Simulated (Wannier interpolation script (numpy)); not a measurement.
# Spin Hall conductivity of MoGe₂

MoGe₂, tetragonal, space group I4/mmm (No. 139), with a = 3.320 Å and c = 8.186 Å. PBEsol with spin–orbit coupling in Quantum ESPRESSO, Wannier interpolation from 6 × 6 × 6 to 72 × 72 × 72 k-points, with Fermi occupations at 100 K. The component σ^z_xy gives the flow along x of spin along z when the field points along y; the unit is (ħ/e) S/cm, and numbers given in ħ/2e are twice as large. Here x lies along a and z along c.

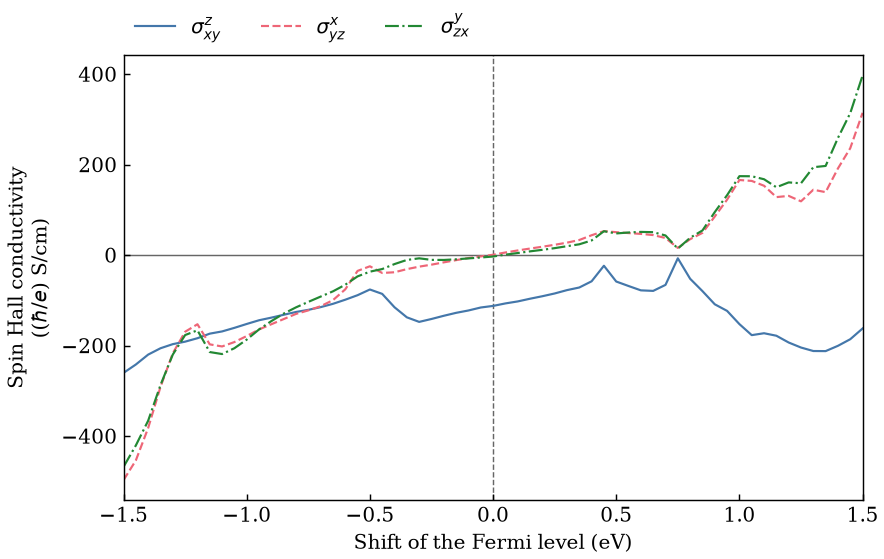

The component σ^z_xy of the neutral crystal, at zero shift, is −112 (ħ/e) S/cm. Within 0.1 eV to either side it lies between −122 and −102 (ħ/e) S/cm. σ^z_xy keeps its sign over the range shown. σ^z_xy lies farthest from zero at −1.50 eV, the edge of the range, with −260 (ħ/e) S/cm. The unnamed code, with its own potentials, gives −112 (ħ/e) S/cm for the same cell (σ^z_xy). Small kinks in the curve can come from the finite mesh. The other components shown are σ^x_yz = 1 and σ^y_zx = −3 (ħ/e) S/cm at the Fermi level, so the response depends on how spin and current lie to the crystal axes. Moving along the axis means filling or emptying the same bands, so it only hints at what an alloy would do. Only the intrinsic part is computed, which comes from the bands of the perfect crystal; scattering at impurities adds to it in experiment. The structure is taken as given: this run doesn't tell whether it is the form that the compound takes at room conditions.

Wall times in the study that this comes from, which may hold more runs than are used here (PBEsol, spin-orbit, Ge2Mo, 3 atoms, cutoff 925.2 eV), on shared hosts:

| program | run | k-mesh | hardware | wall time |
| --- | --- | --- | --- | --- |
| Quantum ESPRESSO's pw.x | SCF | 9×9×9 | 4 MPI ranks of Arm Neoverse V2 | 2.7 min |
| Quantum ESPRESSO's pw.x | states at fixed density | 6×6×6 | 4 MPI ranks of Arm Neoverse V2 | 12 min |
| Wannier interpolation script | sums over meshes up to 72×72×72 | 6×6×6 | 4 threads of Arm Neoverse V2 | 48 s |

Each time is that of one step. Some steps read the files of earlier runs, which need not all be listed here.
